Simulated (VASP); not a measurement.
# SnS2 (Berndtite-2T): GW quasiparticle gap

Aim: the quasiparticle gap of SnS2 (Berndtite-2T), and what it costs to get it. The cell is of the CdI2 type, one of the forms listed for this formula. The start is a cell from a database of measured crystal structures.

Method: PBE; plane waves and PAW (Sn_d_GW, S_GW), in the first sound run; inputs show where later runs differ, in VASP 6.6.1.

The database entry behind the starting cell differs from later determinations by our own check (c about 0.5 % short), so it need not match the best structure at ambient conditions.

**1. The starting structure**

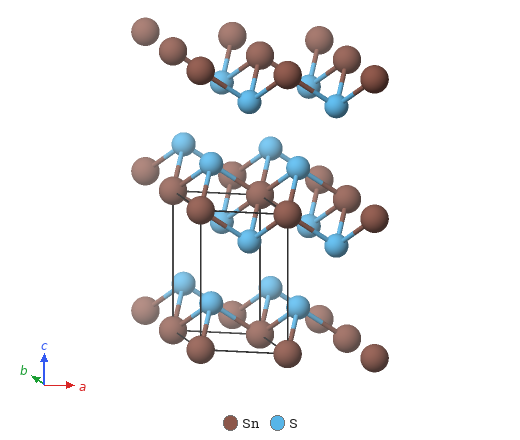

The starting structure, seen slightly off an axis (tin brown, sulfur blue). 2×2×2 cells are drawn. Bonds to atoms that aren't drawn are left out. Some periodic images of atoms are drawn too.

**2. Ground state**

The orbitals come from a self-consistent PBE run with a tight EDIFF and a narrow smearing. KPOINTS_OPT adds the bands along a path, which shows whether the mesh holds the band edges.

INCAR reads:

```
SYSTEM = SnS2
PREC = Accurate
ENCUT = 330
EDIFF = 1E-08
NELM = 100
ISMEAR = 0
SIGMA = 0.01
LREAL = .FALSE.
ALGO = Normal
GGA = PE
NBANDS = 19
LORBIT = 11
LWAVE = .TRUE.
LCHARG = .FALSE.
KPAR = 8
```

POSCAR reads:

```
SnS2
1.0
    3.6390000000      0.0000000000      0.0000000000
   -1.8195000000      3.1514664444      0.0000000000
    0.0000000000      0.0000000000      5.8680000000
Sn S
1 2
Direct
    0.0000000000      0.0000000000      0.0000000000
    0.3333333333      0.6666666667      0.2500000000
    0.6666666667      0.3333333333      0.7500000000
```

KPOINTS reads:

```
Automatic mesh
0
Gamma
6 6 4
0 0 0
```

KPOINTS_OPT reads:

```
Line mode
12
Line-mode
Reciprocal
  0.00000000   0.00000000   0.00000000 GAMMA
  0.50000000   0.00000000   0.00000000 M

  0.50000000   0.00000000   0.00000000 M
  0.33333333   0.33333333   0.00000000 K

  0.33333333   0.33333333   0.00000000 K
  0.00000000   0.00000000   0.00000000 GAMMA

  0.00000000   0.00000000   0.00000000 GAMMA
  0.00000000   0.00000000   0.50000000 A

  0.00000000   0.00000000   0.50000000 A
  0.50000000   0.00000000   0.50000000 L

  0.50000000   0.00000000   0.50000000 L
  0.33333333   0.33333333   0.50000000 H

  0.33333333   0.33333333   0.50000000 H
  0.00000000   0.00000000   0.50000000 A

  0.50000000   0.00000000   0.50000000 L
  0.50000000   0.00000000   0.00000000 M

  0.33333333   0.33333333   0.00000000 K
  0.33333333   0.33333333   0.50000000 H
```

Potentials, in the order of the species: Sn_d_GW and S_GW (PBE family, release 64).

The run is started by

```bash
$ mpirun -np 8 vasp_std
```

What it wrote:

```text
[banner, memory and clock lines left out]
running    8 mpi-ranks, on    1 nodes
 distrk:  each k-point on    1 cores,    8 groups
 distr:  one band on    1 cores,    1 groups

 POSCAR found type information on POSCAR SnS
 POSCAR found :  2 types and       3 ions
|                                                                             |
|           W    W    AA    RRRRR   N    N  II  N    N   GGGG   !!!           |
|           W    W   A  A   R    R  NN   N  II  NN   N  G    G  !!!           |
|           W    W  A    A  R    R  N N  N  II  N N  N  G       !!!           |
|           W WW W  AAAAAA  RRRRR   N  N N  II  N  N N  G  GGG   !            |
|           WW  WW  A    A  R   R   N   NN  II  N   NN  G    G                |
|           W    W  A    A  R    R  N    N  II  N    N   GGGG   !!!           |
|                                                                             |
|     For optimal performance we recommend to set                             |
|       NCORE = 2 up to number-of-cores-per-socket                            |
|     NCORE specifies how many cores store one orbital (NPAR=cpu/NCORE).      |
|     This setting can greatly improve the performance of VASP for DFT.       |
|     The default, NCORE=1 might be grossly inefficient on modern             |
|     multi-core architectures or massively parallel machines. Do your        |
|     Unfortunately you need to use the default for GW and RPA                |
|     calculations (for HF NCORE is supported but not extensively tested      |
|     yet).                                                                   |
|                                                                             |

 LDA part: xc-table for (Slater+PW92), standard interpolation
 POSCAR, INCAR and KPOINTS ok, starting setup
 FFT: planning ... GRIDC
 FFT: planning ... GRID_SOFT
 FFT: planning ... GRID
 WAVECAR not read
 entering main loop
       N       E                     dE             d eps       ncg     rms          rms(c)
DAV:   1     0.140565305473E+03    0.14057E+03   -0.90347E+03  1338   0.464E+03
DAV:   2    -0.194281926829E+01   -0.14251E+03   -0.13780E+03  1568   0.723E+02
DAV:   3    -0.132954980356E+02   -0.11353E+02   -0.11298E+02  1480   0.108E+02
DAV:   4    -0.136317217601E+02   -0.33622E+00   -0.33563E+00  1720   0.143E+01
DAV:   5    -0.136387082485E+02   -0.69865E-02   -0.69835E-02  1324   0.163E+00    0.911E+00
DAV:   6    -0.131429007510E+02    0.49581E+00   -0.10237E+00  1504   0.363E+01    0.558E+00
DAV:   7    -0.131071698717E+02    0.35731E-01   -0.28611E-01  1374   0.739E+00    0.222E+00
DAV:   8    -0.131073824741E+02   -0.21260E-03   -0.30567E-02  1242   0.538E+00    0.160E-01
DAV:   9    -0.131067320325E+02    0.65044E-03   -0.55378E-03  1274   0.207E+00    0.994E-02
DAV:  10    -0.131068892194E+02   -0.15719E-03   -0.11152E-03  1580   0.256E-01    0.402E-02
DAV:  11    -0.131068764149E+02    0.12805E-04   -0.78299E-05  1380   0.753E-02    0.129E-02
DAV:  12    -0.131068866864E+02   -0.10272E-04   -0.17726E-05  1122   0.574E-02    0.438E-03
DAV:  13    -0.131068864896E+02    0.19686E-06   -0.17959E-06  1415   0.291E-02    0.204E-03
DAV:  14    -0.131068865446E+02   -0.54982E-07   -0.35452E-07  1104   0.603E-03    0.739E-04
DAV:  15    -0.131068865278E+02    0.16761E-07   -0.54364E-08  1320   0.413E-03    0.150E-04
DAV:  16    -0.131068865128E+02    0.14978E-07   -0.84456E-09   872   0.820E-04    0.839E-05
DAV:  17    -0.131068865288E+02   -0.15971E-07   -0.11617E-09   688   0.770E-04    0.251E-05
DAV:  18    -0.131068865306E+02   -0.17644E-08   -0.61523E-10   680   0.475E-04
   1 F= -.13106887E+02 E0= -.13106887E+02  d E =-.594060E-63
 Start KPOINTS_OPT (optional k-point list driver)
k-point batch [1-24\108]
       N       E                     dE             ncg
DAV:   1    -0.660295665519E+03   -0.13723E+05     1278
DAV:   2    -0.421947536812E+04   -0.35592E+04     1581
DAV:   3    -0.451852380059E+04   -0.29905E+03     1498
DAV:   4    -0.452720528625E+04   -0.86815E+01     1584
DAV:   5    -0.452781273062E+04   -0.60744E+00     1490
DAV:   6    -0.452784042223E+04   -0.27692E-01     1608
DAV:   7    -0.452784084887E+04   -0.42664E-03     1360
DAV:   8    -0.452784086632E+04   -0.17458E-04     1584
DAV:   9    -0.452784086707E+04   -0.74273E-06     1344
DAV:  10    -0.452784086712E+04   -0.54853E-07     1312
DAV:  11    -0.452784086713E+04   -0.36598E-08      928
[...]
k-point batch [97-108\108]
       N       E                     dE             ncg
DAV:   1     0.788549233652E+04   -0.97884E+04      670
DAV:   2     0.625074777531E+04   -0.16347E+04      744
DAV:   3     0.611224715131E+04   -0.13850E+03      762
DAV:   4     0.610860449359E+04   -0.36427E+01      808
DAV:   5     0.610837181756E+04   -0.23268E+00      728
DAV:   6     0.610836245300E+04   -0.93646E-02      808
DAV:   7     0.610836234614E+04   -0.10687E-03      712
DAV:   8     0.610836234180E+04   -0.43316E-05      784
DAV:   9     0.610836234165E+04   -0.15233E-06      688
DAV:  10     0.610836234165E+04   -0.68421E-08      592
 writing wavefunctions
```

The job ended after 24 s (8 MPI ranks of AMD EPYC 7R43, shared host; peak memory 1.2 GiB; 2.9 min of CPU time).

Lines that name or quote the potential files are left out of all logs, and their timing lines are given in words.

From OUTCAR (step 2):

```text
ion  position               nearest neighbor table
   1  0.000  0.000  0.000-   2 2.56   3 2.56   3 2.56   2 2.56   3 2.56   2 2.56
   2  0.333  0.667  0.250-   1 2.56   1 2.56   1 2.56
   3  0.667  0.333  0.750-   1 2.56   1 2.56   1 2.56

  LATTYP: Found a hexagonal cell.
 ALAT       =     3.6390000000
 C/A-ratio  =     1.6125309151

 Subroutine GETGRP returns: Found 12 space group operations
 (whereof 12 operations were pure point group operations)

The static configuration has the point symmetry D_3d.

 Found     24 irreducible k-points:

   k-points           NKPTS =     24   k-points in BZ     NKDIM =     24   number of bands    NBANDS=     19

   dimension x,y,z NGX =    24 NGY =   24 NGZ =   36
   dimension x,y,z NGXF=    48 NGYF=   48 NGZF=   72

   ENCUT  =  330.0 eV  24.25 Ry    4.92 a.u.   5.39  5.39  8.69*2*pi/ulx,y,z

   NELECT =      26.0000    total number of electrons

 k-points in reciprocal lattice and weights: Automatic mesh
   0.00000000  0.00000000  0.00000000       0.007
   0.16666667  0.00000000  0.00000000       0.042
   0.33333333  0.00000000  0.00000000       0.042
   0.50000000  0.00000000  0.00000000       0.021
   0.16666667  0.16666667  0.00000000       0.042
   0.33333333  0.16666667  0.00000000       0.083
   0.33333333  0.33333333  0.00000000       0.014
   0.00000000  0.00000000  0.25000000       0.014
   0.16666667  0.00000000  0.25000000       0.042
[...]
0.33333333  0.16666667  0.50000000       0.083
   0.33333333  0.33333333  0.50000000       0.014

 average (electrostatic) potential at core
       1 -76.3597       2 -89.9074       3 -89.9074

 E-fermi :   3.9867

 k-point     1 :       0.0000    0.0000    0.0000
  band No.  band energies     occupation
    ...
      9       3.2089      2.00000
     10       3.2089      2.00000
     11       3.4905      2.00000
     12       3.4905      2.00000
     13       3.8703      2.00000
     14       5.8352      0.00000
     15       7.5138      0.00000
     16       9.2987      0.00000
     17       9.2987      0.00000
     18      12.7769      0.00000
    ...

 k-point     2 :       0.1667    0.0000    0.0000
  band No.  band energies     occupation
    ...
      9       1.3257      2.00000
     10       2.4383      2.00000
     11       2.4593      2.00000
     12       3.7298      2.00000
     13       3.8247      2.00000
     14       6.7748      0.00000
     15       8.3427      0.00000
     16       9.3770      0.00000
     17       9.7874      0.00000
     18      11.7368      0.00000
    ...

 k-point     3 :       0.3333    0.0000    0.0000
  band No.  band energies     occupation
    ...
      9      -0.1233      2.00000
     10       1.1383      2.00000
     11       1.6075      2.00000
     12       3.3904      2.00000
     13       3.6465      2.00000
     14       5.9976      0.00000
     15       8.5686      0.00000
     16      10.0794      0.00000
     17      10.1878      0.00000
     18      11.1081      0.00000
    ...

  Total        1.6415087      1.6415087      1.4385084     -0.0000000     -0.0000000     -0.0000000
  in kB       39.0812935     39.0812935     34.2482310     -0.0000000     -0.0000000     -0.0000000
  external PRESSURE =      37.4702727 kB  Pullay stress =       0.0000000 kB

  energy-cutoff  :      330.00
  volume of cell :       67.30
      direct lattice vectors                 reciprocal lattice vectors
     3.639000000  0.000000000  0.000000000     0.274800769  0.158656298  0.000000000
    -1.819500000  3.151466444  0.000000000     0.000000000  0.317312596  0.000000000
     0.000000000  0.000000000  5.868000000     0.000000000  0.000000000  0.170415815

 POSITION                                       TOTAL-FORCE (eV/Angst)
 -----------------------------------------------------------------------------------
      0.00000      0.00000      0.00000         0.000000      0.000000      0.000000
     -0.00000      2.10098      1.46700         0.000000      0.000000      0.245259
      1.81950      1.05049      4.40100        -0.000000     -0.000000     -0.245259
 -----------------------------------------------------------------------------------
    total drift:                               -0.000000      0.000000      0.000000

  FREE ENERGIE OF THE ION-ELECTRON SYSTEM (eV)
  ---------------------------------------------------
  free  energy   TOTEN  =       -13.1068865306 eV

  energy  without entropy=      -13.1068865306  energy(sigma->0) =      -13.10688653

 total charge
# of ion       s       p       d       f       tot
--------------------------------------------------
    1        0.968   0.987  10.226   0.054  12.235
    2        1.361   2.314   0.031   0.000   3.705
    3        1.361   2.314   0.031   0.000   3.705
--------------------------------------------------
tot          3.689   5.616  10.287   0.054  19.646

[... 3 further parts left out ...]
```

This step gave:

- free energy (TOTEN): -13.11 eV
- Fermi energy: 3.987 eV
- pressure: 3.747 GPa
- least gap on mesh and path: 1.416 eV
- least direct gap on mesh and path: 1.939 eV

The highest empty bands on the path are converged less tightly, to about 0.1 eV. Electronic bands along the path, in eV, zero at the valence-band top; v1 is the highest filled band, c1 the lowest empty one:

```tsv
point	v4	v3	v2	v1	c1	c2	c3	c4
Γ	-0.67	-0.39	-0.39	-0.01	1.95	3.63	5.42	5.42
M	-2.78	-2.59	-1.06	-0.31	1.71	4.46	5.92	6.11
K	-3.60	-3.26	-1.44	-1.44	2.03	6.97	6.97	7.77
Γ	-0.67	-0.39	-0.39	-0.01	1.95	3.63	5.42	5.42
A	-0.76	-0.76	-0.25	-0.25	3.11	3.72	5.16	5.16
L	-2.43	-1.84	-0.76	-0.67	1.49	4.67	5.52	6.35
H	-4.13	-3.64	-0.37	-0.37	3.06	5.35	5.35	7.09
A	-0.76	-0.76	-0.25	-0.25	3.11	3.72	5.16	5.16
jump to L	-2.43	-1.84	-0.76	-0.67	1.49	4.67	5.52	6.35
M	-2.78	-2.59	-1.06	-0.31	1.71	4.46	5.92	6.11
jump to K	-3.60	-3.26	-1.44	-1.44	2.03	6.97	6.97	7.75
H	-4.13	-3.64	-0.37	-0.37	3.06	5.35	5.35	7.09
```

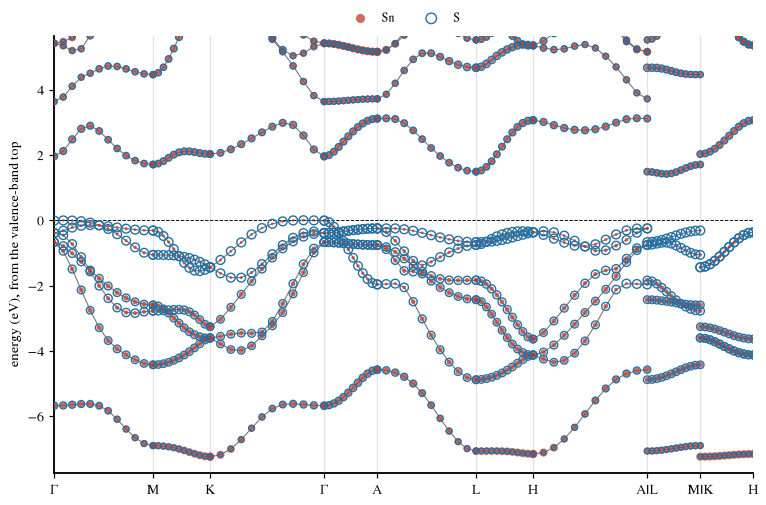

Electronic bands along the path; dots are coloured as in the legend, and their area grows with the weight.

The cell has a gap of 1.42 eV on mesh and path and a pressure of +3.7 GPa, which holds the misfit of the given cell and coordinates with this functional, and any error of cutoff, mesh and data sets. Spin-orbit coupling is left out, which can shift or reorder these edges. Forces of up to 0.25 eV/Å remain in these settings.

**3. Empty bands**

ALGO = Exact makes the empty bands from the converged ground state in one step. LOPTICS writes the k-derivatives of the orbitals (WAVEDER), which give the long-wavelength limit of the screening.

INCAR reads:

```
SYSTEM = SnS2
PREC = Accurate
ENCUT = 330
ISMEAR = 0
SIGMA = 0.01
LREAL = .FALSE.
GGA = PE
NBANDS = 160
ALGO = Exact
NELM = 1
LWAVE = .TRUE.
LCHARG = .FALSE.
LOPTICS = .TRUE.
NEDOS = 1000
CSHIFT = 0.1
```

POSCAR is that of step 2.

KPOINTS is that of step 2.

The run is started by

```bash
$ mpirun -np 8 vasp_std
```

What it wrote:

```text
[banner, memory and clock lines left out]
running    8 mpi-ranks, on    1 nodes
 distrk:  each k-point on    8 cores,    1 groups
 distr:  one band on    1 cores,    8 groups

 POSCAR found type information on POSCAR SnS
 POSCAR found :  2 types and       3 ions
 [... a notice as in an earlier step ...]

 LDA part: xc-table for (Slater+PW92), standard interpolation
 found WAVECAR, reading the header
  number of bands has changed, file:    19 present:   160
  trying to continue reading WAVECAR, but it might fail
 POSCAR, INCAR and KPOINTS ok, starting setup
 FFT: planning ... GRIDC
 FFT: planning ... GRID_SOFT
 FFT: planning ... GRID
 reading WAVECAR
 random initialization beyond band           19
 the WAVECAR file was read successfully
 initial charge from wavefunction
 entering main loop
       N       E                     dE             d eps       ncg     rms          rms(c)
DIA:   1    -0.131068865285E+02   -0.13107E+02    0.00000E+00     0   0.000E+00
   1 F= -.13106887E+02 E0= -.13106887E+02  d E =-.493305E-18
 writing wavefunctions
 optical routines
 imaginary and real dielectric function
 recalculating local potential from charge density
 direction            1
 direction            2
 direction            3
```

It took 18 s on 8 MPI ranks; peak memory 1.2 GiB; 2.2 min of CPU time.

OUTCAR, selected parts (step 3):

```text
The static configuration has the point symmetry D_3d.

 Found     24 irreducible k-points:

   k-points           NKPTS =     24   k-points in BZ     NKDIM =     24   number of bands    NBANDS=    160

   NELECT =      26.0000    total number of electrons

 E-fermi :   3.9269

  Total        1.6416111      1.6416111      1.4386501     -0.0000000      0.0000000      0.0000000
  in kB       39.0837300     39.0837300     34.2516039     -0.0000000      0.0000000      0.0000000
  external PRESSURE =      37.4730213 kB  Pullay stress =       0.0000000 kB

 POSITION                                       TOTAL-FORCE (eV/Angst)
 -----------------------------------------------------------------------------------
      0.00000      0.00000      0.00000        -0.000000      0.000000      0.000000
     -0.00000      2.10098      1.46700         0.000000      0.000000      0.245250
      1.81950      1.05049      4.40100         0.000000     -0.000000     -0.245250
 -----------------------------------------------------------------------------------
    total drift:                               -0.000000      0.000000      0.000000

  FREE ENERGIE OF THE ION-ELECTRON SYSTEM (eV)
  ---------------------------------------------------
  free  energy   TOTEN  =       -13.1068865285 eV

  energy  without entropy=      -13.1068865285  energy(sigma->0) =      -13.10688653

 plasma frequency squared (from intraband transitions) (eV^2)
  --------------------------------------------------------------------------------------
       0.000      -0.000       0.000
      -0.000       0.000       0.000
       0.000       0.000       0.000

[... 13 parts as in an earlier step ...]

[... 1 further part left out ...]
```

WAVECAR now holds 160 bands for 26 electrons. Its independent-particle dielectric tensor has xx, yy, zz = 9.5, 9.5, 8.5 on this mesh, which isn't tested for convergence in mesh or bands and lacks local fields.

(Continued in part 2 of 3.)

[Lines on the potential files, build, host, timing and source positions are cut from VASP's logs without a mark.]

[Logs are printed without paths, hosts, clocks, repeated set-up lines and the standing remarks that a program may print on its own settings, such as how far it seeks lower states.]

[Hosts, paths, dates, database ids (printed as entryN), source tags and the programs' standing remarks are cut or masked in the printed files.]

[Pressures printed for these runs are not shown converged in the cutoff: they can be off by several GPa and have the wrong sign.]

[In band tables of VASP the shares of atoms and orbitals are scaled to a sum of 1 inside the atoms' spheres.]
